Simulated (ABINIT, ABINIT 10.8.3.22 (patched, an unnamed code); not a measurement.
## Quasiparticle gap of Ca2Si (Fm-3m) in ABINIT

How does a plane-wave GW calculation on Ca2Si (Fm-3m) run from the first input to the gap?

Main program and level: ABINIT 10.8.3.22 (patched build); LDA and many-body steps on it, plane waves.

**1. The structure**

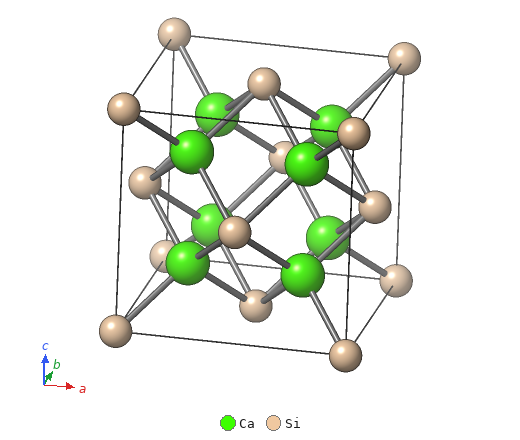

The cell as given, slightly off an axis (calcium green, silicon light orange). This picture shows the conventional cell, with its axes. Some periodic images of atoms are drawn too.

The cell and positions are those that the Materials Project relaxed with its own functionals (PBE, PBE+U or r2SCAN), kept fixed.

**2. Ground state**

This step: ABINIT 10.8.3.22 (patched build); DFT, LDA, plane waves, norm-conserving pseudopotentials.

The ground-state density comes first.

File run.abi:

```
acell 3*1.0 Angstrom
rprim 
  -0.000000000000 3.585232820000 3.585232820000
  3.585232820000 -0.000000000000 3.585232820000
  3.585232820000 3.585232820000 -0.000000000000
ntypat 2
znucl 20 14
natom 3
typat 1 1 2
xred 
  0.750000000000 0.750000000000 0.750000000000
  0.250000000000 0.250000000000 0.250000000000
  0.000000000000 0.000000000000 0.000000000000
pp_dirpath "pseudos"
pseudos "Ca.upf, Si.upf"
ecut 30
ngkpt 6 6 6
nshiftk 1
shiftk 0 0 0
kptopt 1
chksymbreak 0
nband 17
occopt 1
tolvrs 1e-10
nstep 60
prtwf 0
optforces 0
optstress 0
indata_prefix "in"
outdata_prefix "out"
tmpdata_prefix "tmp"
```

Started as:

```
$ abinit run.abi > log
```

Numbers of over 12 decimals in the logs are rounded to 6 here.

Output:

```text
.Version 10.8.3.22 of ABINIT. v10.8.2 released Aug 2026.

 Symmetries : space group Fm -3 m (#225); Bravais cF (face-center cubic)
================================================================================
 Values of the parameters that define the memory need of the present run
     intxc =       0    ionmov =       0      iscf =       7    lmnmax =       6
     lnmax =       6     mgfft =      48  mpssoang =       3    mqgrid =    3001
     natom =       3  nloc_mem =       1    nspden =       1   nspinor =       1
    nsppol =       1      nsym =      48    n1xccc =    2501    ntypat =       2
    occopt =       1   xclevel =       1
-    mband =          17        mffmem =           1         mkmem =          16
       mpw =        4897          nfft =      110592          nkpt =          16
================================================================================
  Rough estimation (10% accuracy) of disk space for files :
================================================================================

--------------------------------------------------------------------------------
------------- Echo of variables that govern the present computation ------------
--------------------------------------------------------------------------------
 -outvars: echo values of preprocessed input variables --------
            acell      1.8897261259E+00  1.8897261259E+00  1.8897261259E+00 Bohr

      chksymbreak           0
             ecut      3.00000000E+01 Hartree
-          fftalg         112

              ixc       -1012
              kpt      0.00000000E+00  0.00000000E+00  0.00000000E+00
                       1.66666667E-01  0.00000000E+00  0.00000000E+00
                       3.33333333E-01  0.00000000E+00  0.00000000E+00
                       5.00000000E-01  0.00000000E+00  0.00000000E+00
                       1.66666667E-01  1.66666667E-01  0.00000000E+00
                       3.33333333E-01  1.66666667E-01  0.00000000E+00
                       5.00000000E-01  1.66666667E-01  0.00000000E+00
                      -3.33333333E-01  1.66666667E-01  0.00000000E+00
                      -1.66666667E-01  1.66666667E-01  0.00000000E+00
   [... 5 further rows ...]
                      -3.33333333E-01  3.33333333E-01  1.66666667E-01
                      -3.33333333E-01  5.00000000E-01  1.66666667E-01
         kptrlatt        6    0    0      0    6    0      0    0    6
          kptrlen      5.74886988E+01
P           mkmem          16
            natom           3
            nband          17
            ngfft          48      48      48
             nkpt          16
            nstep          60
             nsym          48
           ntypat           2
              occ      2.000000  2.000000  2.000000  2.000000  2.000000  2.000000
                       2.000000  2.000000  2.000000  2.000000  2.000000  2.000000
                       0.000000  0.000000  0.000000  0.000000  0.000000
        optforces           0
        optstress           0
            prtwf           0
            rprim     -0.0000000000E+00  3.5852328200E+00  3.5852328200E+00
[...]
spgroup         225

           tolvrs      1.00000000E-10

             xred      7.5000000000E-01  7.5000000000E-01  7.5000000000E-01
[...]
znucl       20.00000   14.00000

================================================================================

 chkinp: Checking input parameters for consistency.

================================================================================
== DATASET  1 ==================================================================
-   mpi_nproc: 1, omp_nthreads: -1 (-1 if OMP is not activated)

--- !DatasetInfo
iteration_state: {dtset: 1, }
dimensions: {natom: 3, nkpt: 16, mband: 17, nsppol: 1, nspinor: 1, nspden: 1, mpw: 4897, }
cutoff_energies: {ecut:  30.0, pawecutdg:  -1.0, }
electrons: {nelect:   2.40000000E+01, charge:   0.00000000E+00, occopt:   1.00000000E+00, tsmear:   1.00000000E-02, }

 Real(R)+Recip(G) space primitive vectors, cartesian coordinates (Bohr,Bohr^-1):
 R(1)=  0.0000000  6.7751081  6.7751081  G(1)= -0.0737996  0.0737996  0.0737996
 R(2)=  6.7751081  0.0000000  6.7751081  G(2)=  0.0737996 -0.0737996  0.0737996
 R(3)=  6.7751081  6.7751081  0.0000000  G(3)=  0.0737996  0.0737996 -0.0737996
 Unit cell volume ucvol=  6.2198325E+02 bohr^3
 Angles (23,13,12)=  6.00000000E+01  6.00000000E+01  6.00000000E+01 degrees

 getcut: wavevector=  0.0000  0.0000  0.0000  ngfft=  48  48  48
         ecut(hartree)=     30.000   => boxcut(ratio)=   2.03182

--- Pseudopotential description ------------------------------------------------
- Ca Generated using ONCVPSP code by D. R. Hamann
- 20.00000  10.00000  180309                  znucl, zion, pspdat
12 -1012 2 -1 1724                            pspcod,pspxc,lmax,lloc,mmax
     nproj     2     2     2
  pspatm : epsatm=   12.51424511
         --- l  ekb(1:nproj) -->
[...]
pspatm: atomic psp has been read  and splines computed

- Si Generated using ONCVPSP code by D. R. Hamann
- 14.00000   4.00000  180309                  znucl, zion, pspdat
12 -1012 2 -1 1510                            pspcod,pspxc,lmax,lloc,mmax
     nproj     2     2     2
  pspatm : epsatm=    6.67003958
         --- l  ekb(1:nproj) -->
[...]
pspatm: atomic psp has been read  and splines computed

   7.60764715E+02                                ecore*ucvol(ha*bohr**3)
--------------------------------------------------------------------------------

_setup2: Arith. and geom. avg. npw (full set) are    4883.005    4882.995

================================================================================

--- !BeginCycle
iteration_state: {dtset: 1, }
solver: {iscf: 7, nstep: 60, nline: 4, wfoptalg: 0, }
tolerances: {tolvrs: 1.00E-10, }

     iter   Etot(hartree)      deltaE(h)  residm     vres2
 ETOT  1  -81.560203543885    -8.156E+01 6.924E-02 3.822E+02
 ETOT  2  -81.655795786938    -9.559E-02 7.989E-03 5.503E+01
 ETOT  3  -81.661984182303    -6.188E-03 4.688E-03 2.548E+00
 ETOT  4  -81.662227570581    -2.434E-04 3.429E-03 4.089E-01
 ETOT  5  -81.662276610822    -4.904E-05 2.250E-03 8.754E-03
 ETOT  6  -81.662277758900    -1.148E-06 1.707E-03 1.424E-03
 ETOT  7  -81.662277996328    -2.374E-07 9.262E-04 7.380E-05
 ETOT  8  -81.662278012123    -1.579E-08 6.504E-04 4.259E-07
 ETOT  9  -81.662278012800    -6.774E-10 3.454E-04 9.256E-07
 ETOT 10  -81.662278013030    -2.300E-10 2.419E-04 7.607E-08
 ETOT 11  -81.662278013054    -2.392E-11 1.302E-04 1.315E-10
 ETOT 12  -81.662278013054     1.279E-13 9.362E-05 5.384E-10
 ETOT 13  -81.662278013056    -2.075E-12 7.937E-05 6.830E-11

 At SCF step   13       vres2   =  6.83E-11 < tolvrs=  1.00E-10 =>converged.

--- !ResultsGS
iteration_state: {dtset: 1, }
comment   : Summary of ground state results
lattice_vectors:
- [ -0.0000000,   6.7751081,   6.7751081, ]
- [  6.7751081,  -0.0000000,   6.7751081, ]
- [  6.7751081,   6.7751081,  -0.0000000, ]
lattice_lengths: [   9.58145,    9.58145,    9.58145, ]
lattice_angles: [ 60.000,  60.000,  60.000, ] # degrees, (23, 13, 12)
lattice_volume:   6.2198325E+02
convergence: {deltae: -2.075E-12, res2:  6.830E-11, residm:  7.937E-05, diffor:  0.000E+00, }
etotal    :  -8.16622780E+01
entropy   :   0.00000000E+00
fermie    :   1.30251927E-01
cartesian_stress_tensor: null
pressure_GPa: null
xred      :
- [  7.5000E-01,   7.5000E-01,   7.5000E-01, Ca]
- [  2.5000E-01,   2.5000E-01,   2.5000E-01, Ca]
- [  0.0000E+00,   0.0000E+00,   0.0000E+00, Si]
cartesian_forces: null
force_length_stats: {min: null, max: null, mean: null, }

 Integrated electronic density in atomic spheres:
 ------------------------------------------------
 Atom  Sphere_radius  Integrated_density
[...]
2        2.00000          7.58369198
    3        2.00000          1.69635821
================================================================================

 ----iterations are completed or convergence reached----

 Mean square residual over all n,k,spin=   21.714E-07; max=  79.366E-06
 reduced coordinates (array xred) for    3 atoms
       0.750000000000      0.750000000000      0.750000000000
       0.250000000000      0.250000000000      0.250000000000
       0.000000000000      0.000000000000      0.000000000000
 rms dE/dt=  0.0000E+00; max dE/dt=  0.0000E+00; dE/dt below (all hartree)
    1       0.000000000000      0.000000000000      0.000000000000
    2       0.000000000000      0.000000000000      0.000000000000
    3       0.000000000000      0.000000000000      0.000000000000

 cartesian coordinates (angstrom) at end:
    1      5.377849     5.377849     5.377849
    2      1.792616     1.792616     1.792616
    3      0.000000     0.000000     0.000000
 length scales=  1.889726125908  1.889726125908  1.889726125908 bohr
              =  1.000000000000  1.000000000000  1.000000000000 angstroms
 prteigrs : about to open file out_EIG
 Fermi (or HOMO) energy (hartree) =   0.13025   Average Vxc (hartree)=  -0.31767
 Eigenvalues (hartree) for nkpt=  16  k points:
 kpt#   1, nband= 17, wtk=  0.00463, kpt=  0.0000  0.0000  0.0000 (reduced coord)
  -1.34981   -1.34813   -0.66273   -0.66273   -0.66273   -0.65752   -0.65752   -0.65752
  -0.11000    0.11578    0.11578    0.11578    0.19062    0.19503    0.19503    0.30524
   0.30524
 prteigrs : prtvol=0 or 1, do not print more k-points.

--- !EnergyTerms
iteration_state     : {dtset: 1, }
comment             : Components of total free energy in Hartree
kinetic             :  2.79765438567178E+01
hartree             :  2.00596344443679E+01
xc                  : -1.60320361032028E+01
Ewald energy        : -4.93197494064318E+01
psp_core            :  1.22312733956144E+00
local_psp           : -7.25087808767434E+01
non_local_psp       :  6.93898273267469E+00
total_energy        : -8.16622780130561E+01
total_energy_eV     : -2.22214378873995E+03
band_energy         : -1.28724108294750E+01

== END DATASET(S) ==============================================================
================================================================================

 -outvars: echo values of variables after computation  --------
           etotal     -8.1662278013E+01
            nband          17
             nkpt          16
          spgroup         225
 [... the other variables as echoed above ...]

 Calculation completed.
```

Run time: 52 s. Hardware: 1 MPI rank of Arm Neoverse V1, shared host; peak memory 0.1 GiB.

This step gave:

- total energy: -2222.1438 eV
- gap: 0.5089 eV
- k of the valence top: 0.5, 0.5, 0
- k of the conduction bottom: 0.5, 0.5, 0
- least direct gap: 0.5089 eV

The gap is direct, at (0.500, 0.500, 0.000).

**3. Empty states on the mesh, 2×2×2 mesh, 177 bands**

The sums over transitions need many empty states on a uniform mesh; this step solves for them.

run.abi: that of step 2 with these lines changed.

```diff
@@ -16,3 +16,3 @@
 ecut 30
-ngkpt 6 6 6
+ngkpt 2 2 2
 nshiftk 1
@@ -21,9 +21,10 @@
 chksymbreak 0
-nband 17
-occopt 1
-tolvrs 1e-10
+iscf -2
+irdden 1
+istwfk *1
+nband 177
+nbdbuf 16
+tolwfr 1e-09
 nstep 60
-prtwf 0
-optforces 0
-optstress 0
+prtvol 0
 indata_prefix "in"
```

Started as:

```
$ abinit run.abi > log
```

Output:

```text
.Version 10.8.3.22 of ABINIT. v10.8.2 released Aug 2026.

 Symmetries : space group Fm -3 m (#225); Bravais cF (face-center cubic)
[... echo of the input left out ...]
== DATASET  1 ==================================================================
-   mpi_nproc: 1, omp_nthreads: -1 (-1 if OMP is not activated)

--- !DatasetInfo
iteration_state: {dtset: 1, }
dimensions: {natom: 3, nkpt: 3, mband: 177, nsppol: 1, nspinor: 1, nspden: 1, mpw: 4910, }
cutoff_energies: {ecut:  30.0, pawecutdg:  -1.0, }
electrons: {nelect:   2.40000000E+01, charge:   0.00000000E+00, occopt:   1.00000000E+00, tsmear:   1.00000000E-02, }

 Real(R)+Recip(G) space primitive vectors, cartesian coordinates (Bohr,Bohr^-1):
 R(1)=  0.0000000  6.7751081  6.7751081  G(1)= -0.0737996  0.0737996  0.0737996
 R(2)=  6.7751081  0.0000000  6.7751081  G(2)=  0.0737996 -0.0737996  0.0737996
 R(3)=  6.7751081  6.7751081  0.0000000  G(3)=  0.0737996  0.0737996 -0.0737996
 Unit cell volume ucvol=  6.2198325E+02 bohr^3
 Angles (23,13,12)=  6.00000000E+01  6.00000000E+01  6.00000000E+01 degrees

 getcut: wavevector=  0.0000  0.0000  0.0000  ngfft=  48  48  48
         ecut(hartree)=     30.000   => boxcut(ratio)=   2.03182

--- Pseudopotential description ------------------------------------------------
- Ca Generated using ONCVPSP code by D. R. Hamann
- 20.00000  10.00000  180309                  znucl, zion, pspdat
12 -1012 2 -1 1724                            pspcod,pspxc,lmax,lloc,mmax
     nproj     2     2     2
  pspatm : epsatm=   12.51424511
         --- l  ekb(1:nproj) -->
             0   10.026170    0.975458
             1    2.942990    0.445396
             2   -3.490458   -1.115963
 pspatm: atomic psp has been read  and splines computed

- Si Generated using ONCVPSP code by D. R. Hamann
- 14.00000   4.00000  180309                  znucl, zion, pspdat
12 -1012 2 -1 1510                            pspcod,pspxc,lmax,lloc,mmax
     nproj     2     2     2
  pspatm : epsatm=    6.67003958
         --- l  ekb(1:nproj) -->
[...]
pspatm: atomic psp has been read  and splines computed

--------------------------------------------------------------------------------

================================================================================
 prteigrs : about to open file out_EIG
 Non-SCF case, kpt    1 (  0.00000  0.00000  0.00000), residuals and eigenvalues=
  9.90E-10  5.31E-10  6.67E-11  2.77E-10  8.36E-10  2.55E-10  5.51E-10  9.56E-10
  1.05E-10  1.39E-10  2.24E-10  2.90E-10  1.78E-10  1.53E-10  3.65E-10  1.35E-10
  2.24E-10  6.74E-10  1.45E-10  1.44E-10  2.70E-10  7.80E-11  1.19E-10  3.67E-10
[...]
7.71E-05
 -1.3498E+00 -1.3481E+00 -6.6273E-01 -6.6273E-01 -6.6273E-01 -6.5752E-01
 -6.5752E-01 -6.5752E-01 -1.1000E-01  1.1578E-01  1.1578E-01  1.1578E-01
  1.9062E-01  1.9503E-01  1.9503E-01  3.0524E-01  3.0524E-01  3.0524E-01
[...]
2.7151E+00  2.7151E+00  2.7281E+00  2.7281E+00  2.7281E+00  2.7572E+00
  2.7572E+00  2.7572E+00  2.7894E+00  2.7894E+00  2.7894E+00  2.9128E+00
[...]
prteigrs : prtvol=0 or 1, do not print more k-points.

--- !ResultsGS
iteration_state: {dtset: 1, }
comment   : Summary of ground state results
lattice_vectors:
- [ -0.0000000,   6.7751081,   6.7751081, ]
- [  6.7751081,  -0.0000000,   6.7751081, ]
- [  6.7751081,   6.7751081,  -0.0000000, ]
lattice_lengths: [   9.58145,    9.58145,    9.58145, ]
lattice_angles: [ 60.000,  60.000,  60.000, ] # degrees, (23, 13, 12)
lattice_volume:   6.2198325E+02
convergence: {deltae:  0.000E+00, res2:  0.000E+00, residm:  9.949E-10, diffor:  0.000E+00, }
etotal    :  -8.16622780E+01
entropy   :   0.00000000E+00
fermie    :   1.30251927E-01
cartesian_stress_tensor: null
pressure_GPa: null
xred      :
- [  7.5000E-01,   7.5000E-01,   7.5000E-01, Ca]
- [  2.5000E-01,   2.5000E-01,   2.5000E-01, Ca]
- [  0.0000E+00,   0.0000E+00,   0.0000E+00, Si]
cartesian_forces: null
force_length_stats: {min: null, max: null, mean: null, }

 Integrated electronic density in atomic spheres:
 ------------------------------------------------
 Atom  Sphere_radius  Integrated_density
[...]
================================================================================

 ----iterations are completed or convergence reached----

 Mean square residual over all n,k,spin=   40.182E-11; max=  99.491E-11
 reduced coordinates (array xred) for    3 atoms
[...]
0.250000000000      0.250000000000      0.250000000000
       0.000000000000      0.000000000000      0.000000000000

 cartesian coordinates (angstrom) at end:
    1      5.377849     5.377849     5.377849
    2      1.792616     1.792616     1.792616
    3      0.000000     0.000000     0.000000
 length scales=  1.889726125908  1.889726125908  1.889726125908 bohr
              =  1.000000000000  1.000000000000  1.000000000000 angstroms
 prteigrs : about to open file out_EIG
 Eigenvalues (hartree) for nkpt=   3  k points:
 kpt#   1, nband=177, wtk=  0.12500, kpt=  0.0000  0.0000  0.0000 (reduced coord)
[...]
2.69423    2.71509    2.71509    2.71509    2.72810    2.72810    2.72810    2.75721
   2.75721    2.75721    2.78936    2.78936    2.78936    2.91275    2.91374    2.91685
   2.95397
 prteigrs : prtvol=0 or 1, do not print more k-points.

== END DATASET(S) ==============================================================
================================================================================

 -outvars: echo values of variables after computation  --------
            nband         177
             nkpt           3
          spgroup         225
 [... the other variables as echoed above ...]

 Calculation completed.
```

Wall time 91 s (1 MPI rank); peak memory 0.11 GiB.

This step gave:

- gap: 0.5089 eV
- k of the valence top: 0.5, 0.5, 0
- k of the conduction bottom: 0.5, 0.5, 0
- least direct gap: 0.5089 eV
- k points computed: 3
- lowest point of the top converged band, above the valence top: 69.7695 eV

On this mesh the gap is 0.509 eV.

(Continued in part 2 of 2.)

[Paths, hosts, dates, memory and timing lines, banners, echoed tables and standing remarks are left out of the program output.]

[Logs are printed without paths, hosts, clocks, repeated set-up lines and the standing remarks that a program may print on its own settings, such as how far it seeks lower states.]

[Runs of the session that timed out or met a known fault of the program may be left out.]

[Hosts, paths, dates, database ids (printed as entryN), source tags and the programs' standing remarks are cut or masked in the printed files.]

[G0W0 gaps are taken among the corrected bands and points alone; a level outside them can change the order at an edge.]

[Where the unnamed code stands beside ABINIT at settings called matched, ABINIT's density can come from a denser mesh and the files from another edition; pairs whose starting gaps differed by over 0.03 eV were left out, so agreement reads better than it is.]
